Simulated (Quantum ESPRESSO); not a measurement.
# Bands by layer and vacuum level of bilayer T-CdCl2, part 4 of 4

Aim: the bands that angle-resolved photoemission would see on bilayer T-CdCl2, and the vacuum level. Spin–orbit coupling is left out of the bands unless a step names it.

Quantum ESPRESSO 7.5; DFT, PBEsol, plane waves, ultrasoft GBRV pseudopotentials, scalar-relativistic.

So far, gap on the k-mesh (eV): step 2 (the crystal that the slab is cut from) 3.25.

## Step 6: Bands by layer

The bands are solved at chosen points on the fixed potential, and their plane-wave coefficients give each state's share by layer.

The input, bands.in:

```
&control
  calculation = 'bands'
  prefix = 'pes'
  outdir = './tmp'
  pseudo_dir = './pp'
  verbosity = 'high'
/
&system
  ibrav = 0
  nat = 6
  ntyp = 2
  ecutwfc = 40.0
  ecutrho = 200.0
  occupations = 'smearing'
  nbnd = 36
  smearing = 'fd'
  degauss = 0.00147
/
&electrons
  conv_thr = 3.6e-08
  mixing_beta = 0.3
  electron_maxstep = 120
  mixing_mode = 'local-TF'
  diago_full_acc = .true.
/
ATOMIC_SPECIES
Cl 35.4500 cl_pbesol_v1.4.uspp.F.UPF
Cd 112.4140 cd_pbesol_v1.uspp.F.UPF
CELL_PARAMETERS angstrom
 3.850000200 0.000000000 0.000000000
 -1.925000100 3.334196430 0.000000000
 0.000000000 0.000000000 23.729999860
ATOMIC_POSITIONS crystal
Cl 0.000000000 0.000000000 0.682058220
Cd 0.333333330 0.666666670 0.622348190
Cl 0.666666670 0.333333330 0.563100760
Cl 0.333333330 0.666666670 0.436899240
Cd 0.666666670 0.333333330 0.377651810
Cl 0.000000000 0.000000000 0.317941780
K_POINTS crystal
48
 0.33333333 0.33333333 0.00000000 1
 0.31666667 0.31666667 0.00000000 1
 0.30000000 0.30000000 0.00000000 1
 0.28333333 0.28333333 0.00000000 1
 0.26666667 0.26666667 0.00000000 1
 0.25000000 0.25000000 0.00000000 1
 ! [... 40 more points ...]
 0.36666667 0.26666667 0.00000000 1
 0.35000000 0.30000000 0.00000000 1
```

Started as:

```
$ OMP_NUM_THREADS=1 mpirun -n 4 pw.x -nk 4 -in bands.in > bands.out
```

Log:

```text
[banner, memory and clock lines left out]
Program PWSCF v.7.5 starts

          URL

     Atomic positions and unit cell read from directory:
     ./tmp/pes.save/

     Message from routine setup:
     using ibrav=0 with symmetry is DISCOURAGED, use correct ibrav instead

     G-vector sticks info

     bravais-lattice index     =            0
     lattice parameter (alat)  =       7.2754  a.u.
     unit-cell volume          =    2055.6363 (a.u.)^3
     number of atoms/cell      =            6
     number of atomic types    =            2
     number of electrons       =        52.00
     number of Kohn-Sham states=           36
     kinetic-energy cutoff     =      40.0000  Ry
     charge density cutoff     =     200.0000  Ry
     Exchange-correlation= SLA  PW   PSX  PSC
                           (   1   4  10   8   0   0   0)

     celldm(1)=   7.275446  celldm(2)=   0.000000  celldm(3)=   0.000000
     celldm(4)=   0.000000  celldm(5)=   0.000000  celldm(6)=   0.000000

     crystal axes: (cart. coord. in units of alat)
               a(1) = (   1.000000   0.000000   0.000000 )
               a(2) = (  -0.500000   0.866025   0.000000 )
               a(3) = (   0.000000   0.000000   6.163636 )

     reciprocal axes: (cart. coord. in units 2 pi/alat)
               b(1) = (  1.000000  0.577351 -0.000000 )
               b(2) = (  0.000000  1.154701  0.000000 )
               b(3) = (  0.000000 -0.000000  0.162242 )

     PseudoPot. # 1 for Cl read from file:
     ./pp/cl_pbesol_v1.4.uspp.F.UPF
     Pseudo is Ultrasoft + core correction, Zval =  7.0
     Generated by new atomic code, or converted to UPF format
     Using radial grid of  909 points,  6 beta functions with:
                l(1) =   0
                l(2) =   0
                l(3) =   1
                l(4) =   1
                l(5) =   2
                l(6) =   2
     Q(r) pseudized with  8 coefficients,  rinner =    1.300   1.300   1.300
                                                       1.300   1.300

     PseudoPot. # 2 for Cd read from file:
     ./pp/cd_pbesol_v1.uspp.F.UPF
     Pseudo is Ultrasoft + core correction, Zval = 12.0
     Generated by new atomic code, or converted to UPF format
     Using radial grid of  889 points,  6 beta functions with:
                l(1) =   0
                l(2) =   0
                l(3) =   1
                l(4) =   1
                l(5) =   2
                l(6) =   2
     Q(r) pseudized with  6 coefficients,  rinner =    1.000   1.000   1.000
                                                       1.000   1.000

     atomic species   valence    mass     pseudopotential
     Cl                7.00    35.45000     Cl( 1.00)
     Cd               12.00   112.41400     Cd( 1.00)

     12 Sym. Ops., with inversion, found

                                    s                        frac. trans.

      isym =  1     identity

 cryst.   s( 1) = (     1          0          0      )
                  (     0          1          0      )
                  (     0          0          1      )

 cart.    s( 1) = (  1.0000000  0.0000000  0.0000000 )
                  (  0.0000000  1.0000000  0.0000000 )
                  (  0.0000000  0.0000000  1.0000000 )

      isym =  2     180 deg rotation - cart. axis [1,0,0]

 cryst.   s( 2) = (     1          0          0      )
                  (    -1         -1          0      )
                  (     0          0         -1      )

 cart.    s( 2) = (  1.0000000 -0.0000000  0.0000000 )
                  (  0.0000000 -1.0000000  0.0000000 )
                  (  0.0000000  0.0000000 -1.0000000 )

      isym =  3     120 deg rotation - cryst. axis [0,0,1]

 cryst.   s( 3) = (     0          1          0      )
                  (    -1         -1          0      )
                  (     0          0          1      )

 cart.    s( 3) = ( -0.5000000 -0.8660258  0.0000000 )
                  (  0.8660250 -0.5000000  0.0000000 )
                  (  0.0000000  0.0000000  1.0000000 )

      isym =  4     120 deg rotation - cryst. axis [0,0,-1]

 cryst.   s( 4) = (    -1         -1          0      )
                  (     1          0          0      )
                  (     0          0          1      )

 cart.    s( 4) = ( -0.5000000  0.8660258  0.0000000 )
                  ( -0.8660250 -0.5000000  0.0000000 )
                  (  0.0000000  0.0000000  1.0000000 )

      isym =  5     180 deg rotation - cryst. axis [0,1,0]

 cryst.   s( 5) = (    -1         -1          0      )
[...]
cart.    s( 5) = ( -0.5000000 -0.8660258  0.0000000 )
[...]
isym =  6     180 deg rotation - cryst. axis [1,1,0]

 cryst.   s( 6) = (     0          1          0      )
[...]
cart.    s( 6) = ( -0.5000000  0.8660258  0.0000000 )
[...]
isym =  7     inversion

 cryst.   s( 7) = (    -1          0          0      )
[...]
cart.    s( 7) = ( -1.0000000 -0.0000000  0.0000000 )
[...]
isym =  8     inv. 180 deg rotation - cart. axis [1,0,0]

 cryst.   s( 8) = (    -1          0          0      )
[...]
cart.    s( 8) = ( -1.0000000  0.0000000  0.0000000 )
[...]
isym =  9     inv. 120 deg rotation - cryst. axis [0,0,1]

 cryst.   s( 9) = (     0         -1          0      )
[...]
cart.    s( 9) = (  0.5000000  0.8660258  0.0000000 )
[...]
isym = 10     inv. 120 deg rotation - cryst. axis [0,0,-1]

 cryst.   s(10) = (     1          1          0      )
[...]
cart.    s(10) = (  0.5000000 -0.8660258  0.0000000 )
[...]
isym = 11     inv. 180 deg rotation - cryst. axis [0,1,0]

 cryst.   s(11) = (     1          1          0      )
                  (     0         -1          0      )
                  (     0          0          1      )

 cart.    s(11) = (  0.5000000  0.8660258  0.0000000 )
                  (  0.8660250 -0.5000000  0.0000000 )
                  (  0.0000000  0.0000000  1.0000000 )

      isym = 12     inv. 180 deg rotation - cryst. axis [1,1,0]

 cryst.   s(12) = (     0         -1          0      )
                  (    -1          0          0      )
                  (     0          0          1      )

 cart.    s(12) = (  0.5000000 -0.8660258  0.0000000 )
                  ( -0.8660250 -0.5000000  0.0000000 )
                  (  0.0000000  0.0000000  1.0000000 )

   Cartesian axes

     site n.     atom                  positions (alat units)
         1        Cl     tau(   1) = (   0.0000000   0.0000000   4.2039586  )
[...]
k(   11) = (   0.1666667   0.2886753   0.0000000), wk =   0.0416667
        k(   12) = (   0.1500000   0.2598077   0.0000000), wk =   0.0416667
        k(   13) = (   0.1333333   0.2309402   0.0000000), wk =   0.0416667
        k(   14) = (   0.1166667   0.2020727   0.0000000), wk =   0.0416667
        k(   15) = (   0.1000000   0.1732052   0.0000000), wk =   0.0416667
        k(   16) = (   0.0833333   0.1443376   0.0000000), wk =   0.0416667
[...]
cryst. coord.
[...]
k(   41) = (   0.4666667   0.0666667   0.0000000), wk =   0.0416667
        k(   42) = (   0.4500000   0.1000000   0.0000000), wk =   0.0416667
        k(   43) = (   0.4333333   0.1333333   0.0000000), wk =   0.0416667
        k(   44) = (   0.4166667   0.1666667   0.0000000), wk =   0.0416667
        k(   45) = (   0.4000000   0.2000000   0.0000000), wk =   0.0416667
        k(   46) = (   0.3833333   0.2333333   0.0000000), wk =   0.0416667
        k(   47) = (   0.3666667   0.2666667   0.0000000), wk =   0.0416667
        k(   48) = (   0.3500000   0.3000000   0.0000000), wk =   0.0416667

     Dense  grid:    98349 G-vectors     FFT dimensions: (  36,  36, 216)

     Smooth grid:    70423 G-vectors     FFT dimensions: (  30,  30, 192)

     Dynamical RAM for                 wfc:       4.82 MB

     Dynamical RAM for     wfc (w. buffer):       4.82 MB

     Dynamical RAM for           str. fact:       3.00 MB

     Dynamical RAM for           local pot:       0.00 MB

     Dynamical RAM for          nlocal pot:      14.47 MB

     Dynamical RAM for                qrad:       2.27 MB

     Dynamical RAM for          rho,v,vnew:      10.91 MB

     Dynamical RAM for           G-vectors:       6.16 MB

     Dynamical RAM for          h,s,v(r/c):       0.24 MB

     Dynamical RAM for          <psi|beta>:       0.06 MB

     Dynamical RAM for                 psi:       9.65 MB

     Dynamical RAM for                hpsi:       9.65 MB

     Dynamical RAM for                spsi:       9.65 MB

     Dynamical RAM for      wfcinit/wfcrot:       9.68 MB

     Dynamical RAM for           addusdens:      72.41 MB

     Check: negative core charge=   -0.000001

     The potential is recalculated from file :
     ./tmp/pes.save/charge-density

     negative rho (up, down):  1.057E-01 0.000E+00
     Starting wfcs are   34 randomized atomic wfcs +    2 random wfcs

     Band Structure Calculation
     Davidson diagonalization with overlap

     Computing kpt #:     1  of    12 on this pool

     Computing kpt #:     2  of    12 on this pool
     c_bands:  1 eigenvalues not converged

     Computing kpt #:     3  of    12 on this pool
     c_bands:  1 eigenvalues not converged

     Computing kpt #:     4  of    12 on this pool

     Computing kpt #:     5  of    12 on this pool

     Computing kpt #:     6  of    12 on this pool

     Computing kpt #:     7  of    12 on this pool

     Computing kpt #:     8  of    12 on this pool

     Computing kpt #:     9  of    12 on this pool

     Computing kpt #:    10  of    12 on this pool

     Computing kpt #:    11  of    12 on this pool

     Computing kpt #:    12  of    12 on this pool

     ethr =  6.92E-11,  avg # of iterations = 69.2

     End of band structure calculation

          k = 0.3333 0.5774 0.0000 (  8757 PWs)   bands (ev):

   -15.6956 -15.6956 -15.6400 -15.6400  -8.7745  -8.7633  -8.7605  -8.7605
    -8.5885  -8.5885  -8.5875  -8.5873  -8.5465  -8.5465  -5.9989  -5.9989
    -4.8429  -4.7831  -4.7831  -4.6884  -4.3906  -4.3906  -2.9909  -2.9211
    -2.9211  -2.8353   2.7600   2.7600   5.6859   5.8694   5.8694   6.1335
     7.0113   7.0113   7.2688   7.7017

          k = 0.3167 0.5485 0.0000 (  8753 PWs)   bands (ev):

   -15.7027 -15.6918 -15.6408 -15.6407  -8.7890  -8.7805  -8.7536  -8.7496
    -8.5946  -8.5899  -8.5883  -8.5827  -8.5443  -8.5382  -6.0101  -5.9829
    -4.8675  -4.8240  -4.7336  -4.6910  -4.4148  -4.3084  -3.0160  -2.9292
    -2.8982  -2.8238   2.7370   2.7679   5.6839   5.7900   5.8902   6.1575
     6.9763   6.9983   7.3012   7.6770

          k = 0.3000 0.5196 0.0000 (  8757 PWs)   bands (ev):

   -15.7142 -15.6926 -15.6427 -15.6419  -8.8125  -8.8031  -8.7481  -8.7443
    -8.6009  -8.5926  -8.5900  -8.5823  -8.5334  -8.5264  -6.0153  -5.9616
    -4.9268  -4.8104  -4.7399  -4.6780  -4.3557  -4.2062  -3.0655  -2.9115
    -2.9004  -2.7885   2.7058   2.7617   5.6766   5.7015   5.8502   6.1846
     6.9264   6.9502   7.3537   7.6205

          k = 0.2833 0.4907 0.0000 (  8759 PWs)   bands (ev):

   -15.7312 -15.7004 -15.6452 -15.6415  -8.8370  -8.8267  -8.7476  -8.7443
    -8.6093  -8.6008  -8.5914  -8.5797  -8.5225  -8.5164  -6.0127  -5.9347
    -4.9686  -4.7806  -4.7786  -4.6294  -4.2549  -4.0963  -3.1134  -2.9122
    -2.8940  -2.7469   2.6716   2.7465   5.6079   5.6626   5.7868   6.1843
     6.8498   6.9193   7.3666   7.5324

          k = 0.2667 0.4619 0.0000 (  8761 PWs)   bands (ev):

[...]
6.7878   6.8661   7.2957   7.4258

          k = 0.2500 0.4330 0.0000 (  8757 PWs)   bands (ev):

[...]
6.7457   6.7814   7.1379   7.3038

          k = 0.2333 0.4041 0.0000 (  8759 PWs)   bands (ev):

[...]
6.6667   6.7141   6.9323   7.1793

          k = 0.2167 0.3753 0.0000 (  8773 PWs)   bands (ev):

[...]
6.5337   6.6277   6.7519   7.0909

          k = 0.2000 0.3464 0.0000 (  8787 PWs)   bands (ev):

[...]
6.4015   6.4154   6.6571   7.0724

          k = 0.1833 0.3175 0.0000 (  8781 PWs)   bands (ev):

[...]
6.1832   6.2831   6.5647   7.0075

          k = 0.1667 0.2887 0.0000 (  8787 PWs)   bands (ev):

[...]
5.9616   6.1780   6.4807   6.9664

          k = 0.1500 0.2598 0.0000 (  8767 PWs)   bands (ev):

[...]
5.7620   6.0845   6.4086   6.9402

          k = 0.1333 0.2309 0.0000 (  8777 PWs)   bands (ev):

[...]
5.5958   6.0098   6.3402   6.9132

          k = 0.1167 0.2021 0.0000 (  8787 PWs)   bands (ev):

[...]
5.4837   5.9680   6.2700   6.8691

          k = 0.1000 0.1732 0.0000 (  8803 PWs)   bands (ev):

[...]
5.4677   5.9740   6.2008   6.7987

          k = 0.0833 0.1443 0.0000 (  8809 PWs)   bands (ev):

[...]
5.5559   6.0338   6.1423   6.7065

[...]
k = 0.4667 0.3464 0.0000 (  8780 PWs)   bands (ev):

[...]
6.8857   7.0648   7.0807   7.2557

          k = 0.4500 0.3753 0.0000 (  8774 PWs)   bands (ev):

[...]
6.8509   7.0298   7.1226   7.2560

          k = 0.4333 0.4041 0.0000 (  8782 PWs)   bands (ev):

[...]
6.7311   7.0529   7.1618   7.2981

          k = 0.4167 0.4330 0.0000 (  8772 PWs)   bands (ev):

[...]
6.6072   7.0924   7.2001   7.3693

          k = 0.4000 0.4619 0.0000 (  8764 PWs)   bands (ev):

[...]
6.6577   7.1185   7.2397   7.4623

          k = 0.3833 0.4907 0.0000 (  8758 PWs)   bands (ev):

[...]
6.7225   7.1196   7.2779   7.5595

          k = 0.3667 0.5196 0.0000 (  8746 PWs)   bands (ev):

   -15.7095 -15.6901 -15.6437 -15.6436  -8.8106  -8.8046  -8.7564  -8.7529
    -8.6116  -8.5964  -8.5689  -8.5663  -8.5338  -8.5234  -6.0181  -5.9666
    -4.9608  -4.8785  -4.6746  -4.6472  -4.3950  -4.1890  -3.0162  -2.9903
    -2.8242  -2.8210   2.6822   2.7575   5.5520   5.6550   5.9735   6.2341
     6.8150   7.0954   7.3000   7.6350

          k = 0.3500 0.5485 0.0000 (  8744 PWs)   bands (ev):

   -15.7018 -15.6917 -15.6410 -15.6409  -8.7880  -8.7809  -8.7544  -8.7515
    -8.6005  -8.5916  -8.5806  -8.5790  -8.5450  -8.5379  -6.0103  -5.9836
    -4.8647  -4.8493  -4.7207  -4.6793  -4.4273  -4.3016  -3.0025  -2.9579
    -2.8742  -2.8308   2.7327   2.7686   5.6818   5.7464   5.9308   6.1631
     6.9280   7.0548   7.2891   7.6793

     XML data file, pseudopotentials, collected wavefunctions

                                        0.00s GPU  (     999 calls)
```

Wall time 40 s (4 MPI ranks of AMD EPYC 9R45, shared host).

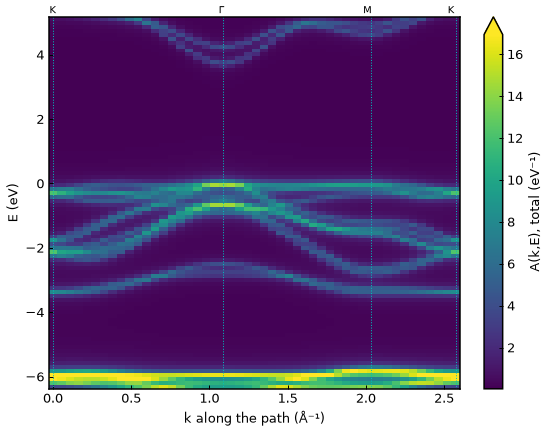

A(k,E), total over k along the path and E. Zero: valence-band maximum.

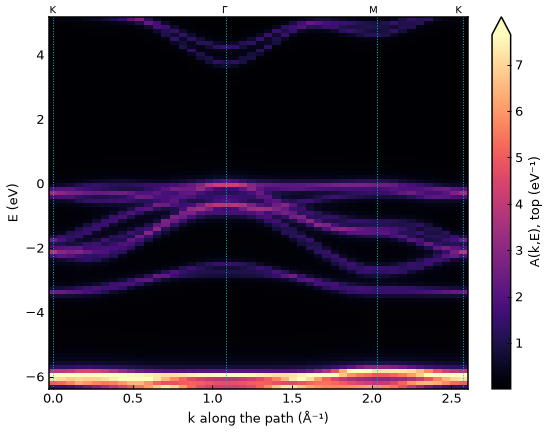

A(k,E), top over k along the path and E. Zero: valence-band maximum.

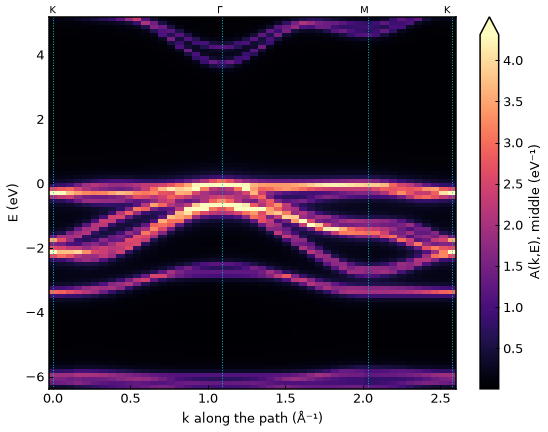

A(k,E), middle over k along the path and E. Zero: valence-band maximum.

Peaks of A(k,E) at the labelled points: for each region the eleven nearest the zero at most, each over 6 % of that point's highest, and the highest may be left out; weight and spread sum the levels within three half widths or 0.3 eV, so near peaks share levels. Peaks of the spectral function, the first 40 of 81 rows:

```csv
point,weight on,E (eV),A (1/eV),weight near the peak,rms spread of levels (eV)
K,total,-6.12,19.53,10,0.095
K,total,-5.96,24.86,10,0.095
K,total,-3.36,7.983,2,0
K,total,-2.16,12.58,4,0.055
K,total,-1.76,8.739,3,0.14
K,total,-0.3,12.11,4,0.055
K,top,-6.12,8.103,4.264,0.093
K,top,-5.96,10.94,4.264,0.093
K,top,-3.36,2.357,0.589,0
K,top,-2.16,3.838,1.164,0.05
K,top,-1.76,2.492,0.823,0.138
K,top,-0.3,3.315,1.142,0.059
K,middle,-6.14,2.043,0.902,0.102
K,middle,-5.94,1.929,0.902,0.102
K,middle,-3.36,2.941,0.739,0
K,middle,-2.16,4.462,1.529,0.062
K,middle,-1.76,3.535,1.269,0.143
K,middle,-0.3,4.941,1.569,0.051
Γ,total,-6.22,11.14,10,0.206
Γ,total,-5.96,16.96,6,0.118
Γ,total,-2.8,4.33,2,0.141
Γ,total,-2.52,4.332,2,0.141
Γ,total,-0.92,5.532,5,0.114
Γ,total,-0.66,14.63,6,0.159
Γ,total,-0.38,6.162,3,0.112
Γ,total,-0.02,14.91,4,0.025
Γ,total,3.72,4.084,1,0
Γ,total,4.26,4.093,1,0
Γ,top,-6.22,4.904,4.562,0.208
Γ,top,-5.96,7.906,2.734,0.116
Γ,top,-2.8,1.316,0.66,0.14
Γ,top,-2.52,1.543,0.66,0.14
Γ,top,-0.92,1.715,1.361,0.122
Γ,top,-0.64,3.823,1.656,0.169
Γ,top,-0.38,1.781,0.851,0.113
Γ,top,-0.04,4.336,1.167,0.025
Γ,top,3.72,1.346,0.329,0
Γ,top,4.26,1.451,0.355,0
Γ,middle,-6.22,1.334,0.876,0.189
Γ,middle,-5.98,1.151,0.533,0.125
```

States with weight above 0.08 nearest the zero at K of the zone, within the window kept, -6.4 to 5.1 eV (levels that the program groups as degenerate share a row):

```csv
E (eV),"weight, total","weight, top","weight, middle"
-5.96,4.00,1.86,0.20
-5.92,2.00,0.79,0.25
-3.37,2.00,0.59,0.74
-2.21,1.00,0.22,0.53
-2.15,2.00,0.69,0.55
-2.06,1.00,0.25,0.46
-1.76,2.00,0.57,0.81
-0.36,1.00,0.34,0.30
-0.29,2.00,0.49,0.90
-0.20,1.00,0.31,0.36
```

States with weight above 0.08 nearest the zero at Γ of the zone, within the window kept, -6.4 to 5.1 eV (levels that the program groups as degenerate share a row):

```csv
E (eV),"weight, total","weight, top","weight, middle"
-2.81,1.00,0.30,0.40
-2.52,1.00,0.36,0.28
-0.93,1.00,0.33,0.34
-0.68,2.00,0.48,1.05
-0.62,2.00,0.56,0.89
-0.38,1.00,0.29,0.41
-0.05,2.00,0.62,0.75
0.00,2.00,0.54,0.92
3.72,1.00,0.33,0.34
4.26,1.00,0.35,0.29
```

States with weight above 0.08 nearest the zero at M of the zone, within the window kept, -6.4 to 5.1 eV (levels that the program groups as degenerate share a row):

```csv
E (eV),"weight, total","weight, top","weight, middle"
-2.80,1.00,0.28,0.40
-2.63,1.00,0.31,0.35
-1.58,1.00,0.26,0.46
-1.49,1.00,0.29,0.40
-1.38,1.00,0.31,0.34
-1.19,1.00,0.27,0.43
-0.34,1.00,0.32,0.32
-0.13,1.00,0.29,0.41
-0.02,1.00,0.28,0.39
-0.01,1.00,0.26,0.47
```

## Step 7: What came out

```
ionisation potential          : 7.94 eV
electron affinity (Kohn–Sham) : 4.22 eV
```

**Reading.** The valence top of bilayer T-CdCl2 lies 7.94 eV below the vacuum and the lowest empty level 4.22 eV. The gap on the path is direct at Γ. The scalar-relativistic gap is 0.47 eV wider than in the crystal as given, the usual direction, since the bands that disperse along the stacking narrow in few sheets; relaxation of the sheet may add to it. The in-plane lattice is the parent's, not this functional's own, and band edges are sensitive to such strain. Spin–orbit coupling is left out, which matters for the heavy atoms here. The affinity uses the Kohn–Sham gap, which is too small, so the true affinity is lower and the true ionisation potential usually higher.

[Logs are printed without paths, hosts, clocks, repeated set-up lines and the standing remarks that a program may print on its own settings, such as how far it seeks lower states.]

[Hosts, paths, dates, database ids (printed as entryN), source tags and the programs' standing remarks are cut or masked in the printed files.]

[Maps of the electrostatic potential energy from the unnamed code leave out the sawtooth potential of an applied field or a dipole correction, so their vacuum need not be flat; work functions include it.]
